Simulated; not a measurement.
# WS2: a line through a two-coordinate scan, part 2 of 3

Aim: follow the energy of WS₂ (P-6m2, No. 187; 3 atoms in the cell) along one coordinate, lattice constant a (and b), with the other held at lattice constant c = 17.70 Å.

DFT LDA+D3(BJ), scalar-relativistic, plane waves, PAW.

## (6) Grid point (3.099 Å, 17.70 Å)

The input, input.yaml:

```yaml
crystal:
  lattice:
    - [3.0987726461, 0.0, 0.0]
    - [-1.549386323, 2.6836158321, 0.0]
    - [0.0, 0.0, 17.705]
  atoms:
    - { symbol: W, position: [0.3333333333, 0.6666666667, 0.0] }
    - { symbol: S, position: [0.6666666667, 0.3333333333, 0.9075720049] }
    - { symbol: S, position: [0.6666666667, 0.3333333333, 0.0924279951] }
basis:
  ecutwfc: 420
kpoints:
  mp_grid: { grid: [12, 12, 2] }
hamiltonian:
  xc: lda
  pseudopotentials: { kind: paw, paw: { folder: soft_1 } }
  dispersion: d3bj
scf:
  occupations: { method: gaussian, width: 0.05 }
output:
  forces: true
  stress: true
  eigenvalues: true
  write_density: true
  write_potential: true
  elf: true
  volumetric_format: npy
relax:
  adjacent_minimum: "off"
  f_tol: 0.01
  max_steps: 30
```

The run is started by

```bash
> dft run input.yaml --threads 1 --pin off --max-ram 2048MiB --backend cpu --events-out ev --progress --plain --runs-dir out
```

The log of the run:

```text
Warning: <dir> the record states the generating functional pbe (its physics header spells it `PBE`), which answers neither for hamiltonian.xc's functional nor for the lda family's — results may be inconsistent (PPs are generated against a specific XC)
Warning: <dir> the record states the generating functional pbe (its physics header spells it `PBE`), which answers neither for hamiltonian.xc's functional nor for the lda family's — results may be inconsistent (PPs are generated against a specific XC)
Warning: the engine holds no damping parameters fitted to this dispersion correction and functional, so the run takes those fitted to pbe (hamiltonian.dispersion, under Limitations)
Warning: output.stress: scf.convergence.dr2_threshold = 1e-7 eV (the SCF's general default) is looser than the 3e-10 eV advised for a printed stress (1e-10 eV for each atom of the cell: 3). What an SCF threshold leaves in a stress goes as its square root, and in the free energy as the threshold itself, and one threshold admits the most on a small cell: of the crystals measured, under no hybrid functional and no lock of the moments, on runs that ended without the residual-converged pass, on stresses that held no estimate of that error, the worst erred by over 100 MPa in a component at 1e-7 eV an atom and by under 5 at 1e-10. Every solve of this run answers to scf.convergence.dr2_threshold, and the tensor of one is reported: a single SCF on the reported geometry and on this run's grids (its basis.xc_grid and basis.ecutrho_ratio typed), with scf.convergence.dr2_threshold at 3e-10 eV or tighter, prints it and tightens no other solve. Else set scf.convergence.dr2_threshold to 3e-10 eV or tighter. The threshold is an SCF's pass mark: one that does not reach it within its budget of iterations ends unconverged, or closes short of it on a stop that the run arms, and scf.convergence.dr2_threshold's page says what that costs each kind of run
Warning: RAYON_NUM_THREADS=1 ignored (pool sized by the plan → 1); use --threads N
Engine: dft, aarch64-unknown-linux-gnu
Pseudopotentials: kind: paw
Pseudopotential: W, paw, valence charge 14, recommended cutoff 420 eV (normal), <dir>
Pseudopotential: S, paw, valence charge 6, recommended cutoff 420 eV (normal), <dir>
Functional definition: SPW92
  exchange = slater_x
  correlation = pw_c
Crystal: 3 atoms, lattice volume = 147.233 Å³
Basis set: ecut = 420 eV, 2831 PW (Γ)
Bands: 17, of which v1, the nominal top of the filled ones, is band 13 counted from 1 (12 counted from 0)
Symmetry: 12 space group operations
Space group: P-6m2 (ITA 187), of the structure as read, at distance tolerance 5.3e-5 Å
k-points: 38 of 288 (time reversal used)
Non-local potential: W, projectors of the file, l = 0: 3, l = 1: 2, l = 2: 2, l = 3: 1
Non-local potential: S, projectors of the file, l = 0: 2, l = 1: 2, l = 2: 1
PAW form: soft (Blöchl's): semilocal exchange-correlation on the pseudo side does not see the compensation charge
PAW frozen core: W, regenerated for the run's functional, and the local potential with it (the file was generated under x = pbe(κ = 0.804, μ = 0.2195149727645171), c = pbe(β = 0.06672455060314922))
PAW frozen core: S, regenerated for the run's functional, and the local potential with it (the file was generated under x = pbe(κ = 0.804, μ = 0.2195149727645171), c = pbe(β = 0.06672455060314922))
PAW one-centre angular grid: W, 590 points (default); XC on 64 Gauss nodes
PAW one-centre angular grid: S, 110 points (default); XC on 64 Gauss nodes
Initial density: superposition of atomic densities (neutral atoms: chi_scale 0, normalization atom)
Initial wavefunctions: pseudopotential atomic-orbital guess
Functional: x = slater, c = lda
SCF iter   1: F=—  HF=-11873.754659 eV  |F-HF|=—  |Δ(HF+E_count)|=         —  Δρ=2.59e-2  dr2=1.31e0  ethr=3.10e-3  ⟨swp⟩=11.0  Hψ=5295  notcnv=0
preconditioner: auto → none  [insulator: Δε(μ)=1.847 eV  Ē_g=8.949 eV  σ=0.050 eV  W_gap=1.00  n_scr=10 (ndim 8)  ℏωp=13.0 eV  f_vac=0.607  D(μ)=0.00/eV (n_scr^D=0)  ε∞_Penn≈3.1]
SCF iter   2: F=—  HF=-11873.327902 eV  |F-HF|=—  |Δ(HF+E_count)|=   4.27e-1  Δρ=1.01e-2  dr2=1.80e-1  ethr=3.10e-3  ⟨swp⟩=4.1  Hψ=1921  notcnv=0
SCF iter   3: F=—  HF=-11873.340474 eV  |F-HF|=—  |Δ(HF+E_count)|=   1.26e-2  Δρ=8.59e-3  dr2=3.61e-1  ethr=6.93e-4  ⟨swp⟩=4.0  Hψ=1286  notcnv=0
SCF iter   4: F=—  HF=-11873.292739 eV  |F-HF|=—  |Δ(HF+E_count)|=   4.77e-2  Δρ=4.51e-3  dr2=3.51e-2  ethr=6.93e-4  ⟨swp⟩=3.1  Hψ=1345  notcnv=0
SCF iter   5: F=—  HF=-11873.285498 eV  |F-HF|=—  |Δ(HF+E_count)|=   7.24e-3  Δρ=8.76e-4  dr2=1.27e-3  ethr=1.35e-4  ⟨swp⟩=2.1  Hψ=1053  notcnv=0
SCF iter   6: F=—  HF=-11873.285340 eV  |F-HF|=—  |Δ(HF+E_count)|=   1.58e-4  Δρ=1.62e-4  dr2=3.31e-5  ethr=4.88e-6  ⟨swp⟩=2.2  Hψ=1008  notcnv=0
SCF iter   7: F=—  HF=-11873.285330 eV  |F-HF|=—  |Δ(HF+E_count)|=   9.23e-6  Δρ=4.04e-5  dr2=3.34e-6  ethr=1.27e-7  ⟨swp⟩=3.1  Hψ=1255  notcnv=0
SCF iter   8: F=-11873.285330 eV  HF=-11873.285330 eV  |F-HF|=1.06e-7  |Δ(HF+E_count)|=   7.42e-7  Δρ=8.30e-6  dr2=1.61e-7  ethr=9.62e-9  ⟨swp⟩=15.8  Hψ=6598  notcnv=0
SCF 1 converged in 8 iterations: F = -11873.285330 eV  dr2 = 1.61e-7
relax step   1: F+E_penalty+E_count = -11873.28532951 eV  Δ(F+E_penalty+E_count) = +0.000e0 eV  max|allowed force component| = 1.373e0 eV/Å  Δτ_max = 0.0000 Å  (8 SCF iters, dr2 threshold 2.50e-6 eV, accepted)
Initial density: handed on by an earlier stage of this run
Initial wavefunctions: those handed on with the density
iter 1 solved again at ethr=2.76e-4 eV; its pass at ethr=3.10e-3 eV (dr2=7.16e-2 eV) is discarded
SCF iter   1: F=—  HF=-11873.373047 eV  |F-HF|=—  |Δ(HF+E_count)|=         —  Δρ=5.90e-3  dr2=7.91e-2  ethr=2.76e-4  ⟨swp⟩=1.6  Hψ=3567  notcnv=0
preconditioner: auto → none  [insulator: Δε(μ)=1.936 eV  Ē_g=9.118 eV  σ=0.050 eV  W_gap=1.00  n_scr=10 (ndim 8)  ℏωp=13.0 eV  f_vac=0.627  D(μ)=0.00/eV (n_scr^D=0)  ε∞_Penn≈3.0]
SCF iter   2: F=—  HF=-11873.384418 eV  |F-HF|=—  |Δ(HF+E_count)|=   1.14e-2  Δρ=5.56e-3  dr2=1.73e-1  ethr=2.76e-4  ⟨swp⟩=4.9  Hψ=1740  notcnv=0
SCF iter   3: F=—  HF=-11873.355850 eV  |F-HF|=—  |Δ(HF+E_count)|=   2.86e-2  Δρ=1.89e-3  dr2=4.27e-3  ethr=2.76e-4  ⟨swp⟩=3.1  Hψ=1280  notcnv=0
SCF iter   4: F=—  HF=-11873.354836 eV  |F-HF|=—  |Δ(HF+E_count)|=   1.01e-3  Δρ=4.19e-4  dr2=1.94e-4  ethr=1.64e-5  ⟨swp⟩=2.6  Hψ=1267  notcnv=0
SCF iter   5: F=-11873.354817 eV  HF=-11873.354824 eV  |F-HF|=6.48e-6  |Δ(HF+E_count)|=   1.18e-5  Δρ=9.34e-5  dr2=9.99e-6  ethr=3.85e-7  ⟨swp⟩=15.8  Hψ=7669  notcnv=0
SCF 2 converged in 5 iterations: F = -11873.354817 eV  dr2 = 9.99e-6
relax step   2: F+E_penalty+E_count = -11873.35481745 eV  Δ(F+E_penalty+E_count) = -6.949e-2 eV  max|allowed force component| = 8.368e-1 eV/Å  Δτ_max = 0.1080 Å  (5 SCF iters, dr2 threshold 1.00e-4 eV, accepted)
SCF iter   1: F=—  HF=-11873.387856 eV  |F-HF|=—  |Δ(HF+E_count)|=         —  Δρ=2.07e-3  dr2=1.01e-2  ethr=3.51e-4  ⟨swp⟩=4.5  Hψ=2113  notcnv=0
preconditioner: auto → none  [insulator: Δε(μ)=1.986 eV  Ē_g=9.017 eV  σ=0.050 eV  W_gap=1.00  n_scr=10 (ndim 8)  ℏωp=13.0 eV  f_vac=0.621  D(μ)=0.00/eV (n_scr^D=0)  ε∞_Penn≈3.1]
SCF iter   2: F=—  HF=-11873.389818 eV  |F-HF|=—  |Δ(HF+E_count)|=   1.96e-3  Δρ=2.15e-3  dr2=2.67e-2  ethr=3.89e-5  ⟨swp⟩=3.8  Hψ=1833  notcnv=0  recentre
SCF iter   3: F=—  HF=-11873.385924 eV  |F-HF|=—  |Δ(HF+E_count)|=   3.89e-3  Δρ=1.01e-3  dr2=1.87e-3  ethr=3.89e-5  ⟨swp⟩=2.1  Hψ=1084  notcnv=0
SCF iter   4: F=—  HF=-11873.385483 eV  |F-HF|=—  |Δ(HF+E_count)|=   4.42e-4  Δρ=1.62e-4  dr2=2.19e-5  ethr=7.17e-6  ⟨swp⟩=2.1  Hψ=951  notcnv=0
SCF iter   5: F=-11873.385477 eV  HF=-11873.385478 eV  |F-HF|=9.89e-7  |Δ(HF+E_count)|=   4.28e-6  Δρ=3.95e-5  dr2=1.63e-6  ethr=8.44e-8  ⟨swp⟩=18.1  Hψ=7395  notcnv=0
SCF 3 converged in 5 iterations: F = -11873.385477 eV  dr2 = 1.63e-6
relax step   3: F+E_penalty+E_count = -11873.38547732 eV  Δ(F+E_penalty+E_count) = -3.066e-2 eV  max|allowed force component| = 1.318e-2 eV/Å  Δτ_max = 0.0367 Å  (5 SCF iters, dr2 threshold 4.38e-5 eV, accepted)
iter 1 solved again at ethr=6.25e-9 eV; its pass at ethr=3.10e-3 eV (dr2=1.62e-6 eV) is discarded
SCF iter   1: F=—  HF=-11873.385478 eV  |F-HF|=—  |Δ(HF+E_count)|=         —  Δρ=3.95e-5  dr2=1.63e-6  ethr=6.25e-9  ⟨swp⟩=1.0  Hψ=2204  notcnv=0
preconditioner: auto → none  [insulator: Δε(μ)=1.992 eV  Ē_g=9.000 eV  σ=0.050 eV  W_gap=1.00  n_scr=10 (ndim 8)  ℏωp=13.0 eV  f_vac=0.622  D(μ)=0.00/eV (n_scr^D=0)  ε∞_Penn≈3.1]
SCF iter   2: F=—  HF=-11873.385479 eV  |F-HF|=—  |Δ(HF+E_count)|=   1.99e-7  Δρ=2.98e-5  dr2=3.25e-6  ethr=6.25e-9  ⟨swp⟩=2.9  Hψ=1294  notcnv=0
SCF iter   3: F=—  HF=-11873.385478 eV  |F-HF|=—  |Δ(HF+E_count)|=   4.14e-7  Δρ=1.73e-5  dr2=4.99e-7  ethr=6.25e-9  ⟨swp⟩=2.2  Hψ=944  notcnv=0
SCF iter   4: F=-11873.385478 eV  HF=-11873.385478 eV  |F-HF|=1.75e-8  |Δ(HF+E_count)|=   6.95e-8  Δρ=5.50e-6  dr2=3.12e-8  ethr=3.85e-10  ⟨swp⟩=9.9  Hψ=5229  notcnv=0
SCF 4 converged in 4 iterations: F = -11873.385478 eV  dr2 = 3.12e-8
relax step   4: F+E_penalty+E_count = -11873.38547801 eV  Δ(F+E_penalty+E_count) = -6.866e-7 eV  max|allowed force component| = 1.362e-2 eV/Å  Δτ_max = 0.0000 Å  (4 SCF iters, accepted)
SCF iter   1: F=—  HF=-11873.385487 eV  |F-HF|=—  |Δ(HF+E_count)|=         —  Δρ=3.71e-5  dr2=2.55e-6  ethr=1.15e-7  ⟨swp⟩=2.7  Hψ=1711  notcnv=0
preconditioner: auto → none  [insulator: Δε(μ)=1.989 eV  Ē_g=8.998 eV  σ=0.050 eV  W_gap=1.00  n_scr=10 (ndim 8)  ℏωp=13.0 eV  f_vac=0.622  D(μ)=0.00/eV (n_scr^D=0)  ε∞_Penn≈3.1]
SCF iter   2: F=—  HF=-11873.385488 eV  |F-HF|=—  |Δ(HF+E_count)|=   2.79e-7  Δρ=3.20e-5  dr2=5.58e-6  ethr=9.79e-9  ⟨swp⟩=3.2  Hψ=1596  notcnv=0
SCF iter   3: F=—  HF=-11873.385487 eV  |F-HF|=—  |Δ(HF+E_count)|=   7.98e-7  Δρ=1.51e-5  dr2=7.00e-7  ethr=9.79e-9  ⟨swp⟩=2.0  Hψ=906  notcnv=0
SCF iter   4: F=-11873.385487 eV  HF=-11873.385487 eV  |F-HF|=2.48e-8  |Δ(HF+E_count)|=   1.07e-7  Δρ=4.47e-6  dr2=3.41e-8  ethr=3.85e-10  ⟨swp⟩=10.8  Hψ=5738  notcnv=0
SCF 5 converged in 4 iterations: F = -11873.385487 eV  dr2 = 3.41e-8
relax step   5: F+E_penalty+E_count = -11873.38548676 eV  Δ(F+E_penalty+E_count) = -8.748e-6 eV  max|allowed force component| = 2.961e-4 eV/Å  Δτ_max = 0.0006 Å  (4 SCF iters, accepted)
WARN: The output density's exchange-correlation potential varies sharply where the density is thin. Do not read a vacuum level from v_tot or v_xc, or from such a field of the output density. On a cell that repeats whose density bears no net charge and no dipole along the vacuum's axis use v_es (v_loc + v_h of the components); under efield.dipole_correction with no amplitude use v_es + v_field, which holds any external_charges[].barrier, or the levels of the report's work_function block, which leave it out; under a non-zero efield.amplitude the vacuum is tilted and has no level; on a cell that repeats and bears such a dipole with no correction it is tilted too, and efield.dipole_correction with no amplitude gives each side of its ramp a level where efield: is served; in a cell that repeats whose density bears a net charge (total_charge, or a fill off its count) it is curved and has none; of a slab under crystal.periodic whose density bears no net charge use v_es, which has a level on each side, short of where the two are joined; of another it falls or rises all the way out and has none; of a slab beside external_charges read slab_vacuum_level instead, which it has where they leave it neutral. The grid or the basis barely resolves most such structure, and the values can differ between equally converged runs; as a rule a tighter scf.convergence.dr2_threshold does not remove it. Where the density itself ripples (under the LDA too) a higher basis.ecutwfc lessens it. The files hold the spikes' plane waves up to the density's cutoff. Files: v_tot_of_output_density and the like, and their columns of v_z.tsv (output.write_potential); v_xc_of_output_density and the like, and their columns of v_comp_z.tsv (output.write_potential_components). Measured: with its Gaussian average of σ = 0.25 Å subtracted twice, the exchange-correlation potential is over 0.1 eV at 82 of the grid points where the equally averaged density (valence and model cores) is under 1e-3 e/Å³, and 0.294 eV at the most among them, at an averaged density of 1.0e-5 e/Å³. The input density's (outcome.potential() and, of a run that writes arrays, v_tot and v_xc) is over 0.1 eV, so measured, at 82 points of its own thin density, 0.294 eV at the most. See output.write_potential in the manual, Limitations
SCF converged after 4 iterations
Free energy (F): -11873.385487 eV
Harris-Foulkes:  -11873.385487 eV  (|F-HF|=2.48e-8)
Internal energy: -11873.385487 eV  (E = F + TS)
E sigma→0 (E₀):  -11873.385487 eV
Fermi energy:    1.094884 eV
--- Per-component energies (eV) ---
  E_band       = -471.658083
  E_kinetic    = 639.422130
  E_local      = -13816.259329  (includes V_loc(G=0)·N_el)
  E_nonlocal   = 52.011590
  E_hartree    = 6620.559106
  E_xc         = -444.161439
  E_vxc        = -399.847578  (∫ρ·V_xc dr)
  E_paw        = -9478.539947  (= ΣΔE_a)
  E_vpaw       = -188.115541  (= ΣTr[D̂ρ^β])
  E_aug_tail   = 0.000150  (compensation charges beyond the density's cutoff)
  E_ewald      = 4553.965627
  E_disp       = -0.973019  (pairwise vdW)
  E_core_change = 0.589645  (= ΣΔE_core)
  E_smearing   = -0.000000  (= −TS)
  E_closure    = 0.000000  (closes the sum)
  Σ components = -11873.385487   (vs F -11873.385487, Δ=0.00e0)
--- Forces (eV/Å), atoms counted from 1 ---
  atom   1  W      0.00000000     0.00000000     0.00000000
  atom   2  S      0.00000000     0.00000000    -0.00029607
  atom   3  S      0.00000000     0.00000000     0.00029607
  max |Σ_I F_I| component: 1.11e-16 eV/Å
--- Stress (GPa, compression-positive) ---
       -0.016247       0.000000       0.000000
        0.000000      -0.016247       0.000000
        0.000000       0.000000      -0.010493
  P = ⅓ Tr σ = -0.0143 GPa (-0.143 kbar)
--- Band table (eV; the first three rows and the last of 38) ---
  k-point 0: bands = ["-73.6903", "-38.0150", "-37.7587", "-37.7587", "-14.9400", "-13.1841", "-6.5515", "-2.7405", "-2.7405", "-2.1969", "-1.4015", "-1.4015", "-0.1576", "3.2257", "3.2257", "3.4021", "3.4021"]
  k-point 1: bands = ["-73.6903", "-38.0150", "-37.7587", "-37.7587", "-14.9400", "-13.1841", "-6.5515", "-2.7405", "-2.7405", "-2.1969", "-1.4015", "-1.4015", "-0.1577", "3.2257", "3.2257", "3.4020", "3.4020"]
  k-point 2: bands = ["-73.6886", "-38.0094", "-37.7897", "-37.7658", "-14.8110", "-13.1372", "-6.3997", "-3.0566", "-2.6117", "-2.5690", "-1.6018", "-1.2466", "-0.1899", "3.0425", "3.1043", "3.2831", "3.4592"]
  k-point 37: bands = ["-73.6622", "-38.0934", "-38.0496", "-37.9188", "-12.1390", "-12.1217", "-6.0032", "-5.4861", "-4.5855", "-3.7787", "-3.2648", "-2.3434", "0.1011", "2.2096", "3.3445", "4.3957", "6.1431"]
--- Relaxed structure (5 steps of the walk, 5 accepted, 0 SCFs on fresh bases) ---
  F+E_penalty+E_count = -11873.38548676 eV   max|allowed force component| = 2.961e-4 eV/Å
  atoms:
    - { symbol: W, position: [0.33333333333333337, 0.6666666666666666, 0.0] }
    - { symbol: S, position: [0.6666666666666665, 0.3333333333333333, 0.9115652172996292] }
    - { symbol: S, position: [0.6666666666666665, 0.3333333333333333, 0.08843478270037074] }
```

Wall time 82 s (1 thread of Arm Neoverse N1, shared host); peak memory 0.38 GiB.

The steps of the relaxation:

```csv
step,energy from step 1 (eV/cell),largest force component (eV/Å)
1,0.0000,1.3727
2,-0.0695,0.8368
3,-0.1001,0.0132
4,-0.1001,0.0136
5,-0.1002,0.0003
```

Step 1 is the start.

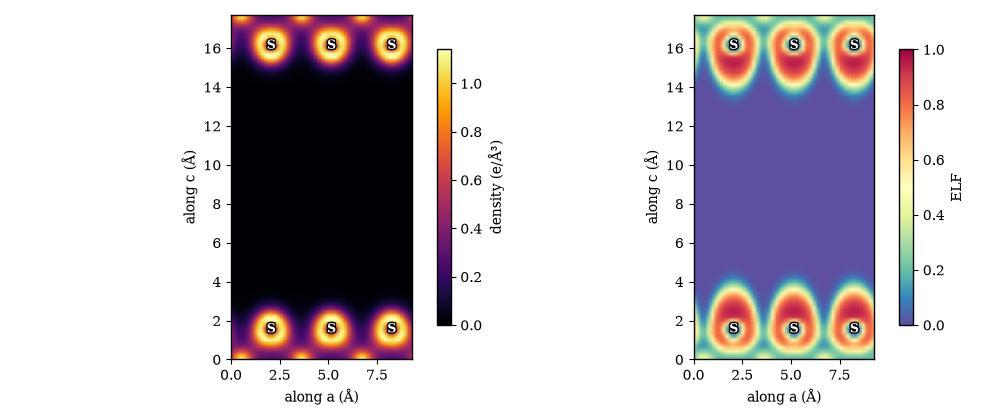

Density (left) and ELF (right) in a lattice plane of the grid's cell (edges 3.10 and 17.70 Å, at 0.333 of the third edge), which holds S. Only atoms in the plane are labelled. Both are smooth fields of the valence electrons: close to the nuclei they are not physical.

The highest ELF values outside the cores: 0.95 beside S, off the lines to its neighbours, 1.0 Å from S; 0.86 on the S–W line, 0.8 Å from S; 0.54 between the atoms, 1.8 Å from W.

That is 0.17 meV/atom from the zero.

[end of part 2 of 3]
